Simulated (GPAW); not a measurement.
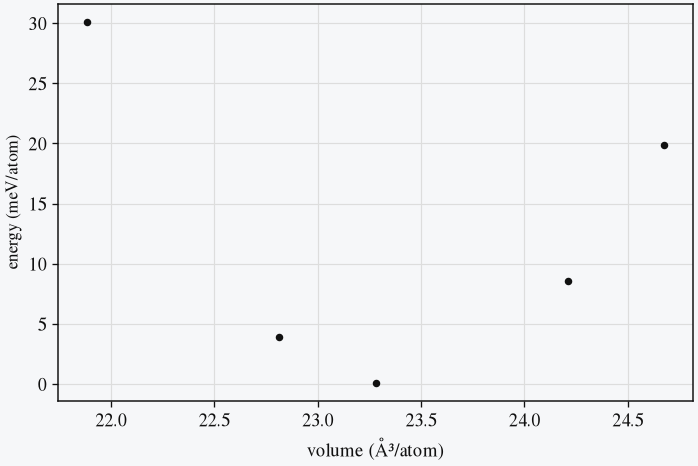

Plotted: energy against volume for Zr, space group P6_3/mmc (No. 194).

The given structure:
```
CELL_PARAMETERS angstrom
3.23200 0.00000 0.00000
-1.61600 2.79899 0.00000
0.00000 0.00000 5.14700
ATOMIC_POSITIONS crystal
Zr 0.66667 0.33333 0.75000
Zr 0.33333 0.66667 0.25000
```

Method: PAW DFT in plane waves, on a grid or in atomic orbitals, no spin polarisation; energies at scaled volumes of the given cell, shape and fractions fixed, counted from the fit's minimum, third-order Birch-Murnaghan fit (GPAW 26.7.0). Level: PBE.

- k mesh: 7×7×4
- occupations: Fermi–Dirac
- smearing width: 0.05 eV
- potentials: PAW data sets made by gpaw setup for the functional
- wave cutoff: 600 eV
- program settings: basis pw

The points at volume 22.35 Å³/atom and 23.75 Å³/atom are left out of the plot. What values does the calculation give there?

```
volume (Å³/atom)  energy (meV/atom)
           22.35              13.71
           23.75               1.77
```

Keep in mind: shape and atomic fractions are frozen while scaling, which makes layered, chain and framework solids too stiff.

Cost: a run of the PBE equation of state behind this (2 atoms in its input) took 89 s of wall time on one thread of Arm Neoverse V2. The host was shared with other jobs.
